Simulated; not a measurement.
# The band structure of KTaO₃

KTaO₃ (space group Pm3̄m, No. 221), with a = 3.988 Å. The bands below were computed with LDA (a plane-wave cutoff of 420 eV and 6 × 6 × 6 k-points). Dots are the computed points. Zero is the top of the valence band.

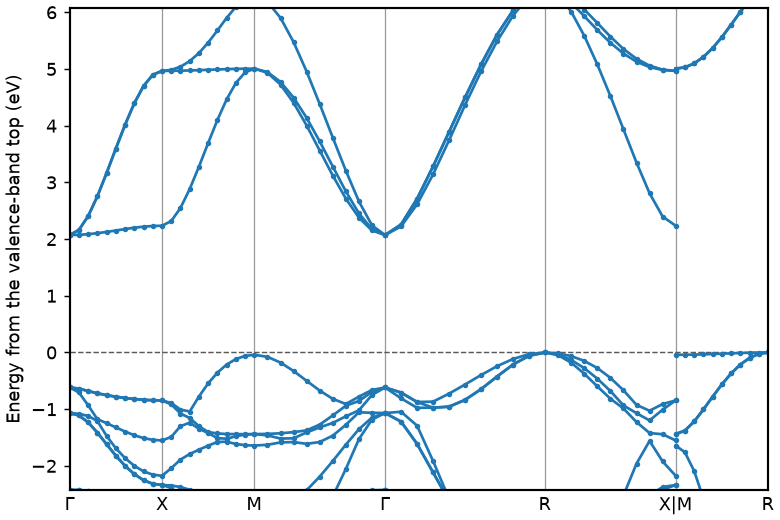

**Where on the path is the highest filled state?** At R.

**Where is the bottom of the conduction band?** At Γ.

**Is the gap on this path direct, and how large is it?** Indirect, 2.07 eV; the smallest vertical gap is 2.69 eV.

Gaps from LDA tend to fall short of measured ones, often by a third or more. Spin–orbit coupling is left out; with Ta in the crystal it would split and shift some of these bands, gaps included.

Run time: 5.8 s on 4 threads of AMD EPYC 9R45 (Zen 5), shared host (SCF, optical response and bands, LDA, KTaO3, 5 atoms, k-mesh 6×6×6, cutoff 420 eV, dense mesh 8×8×8).
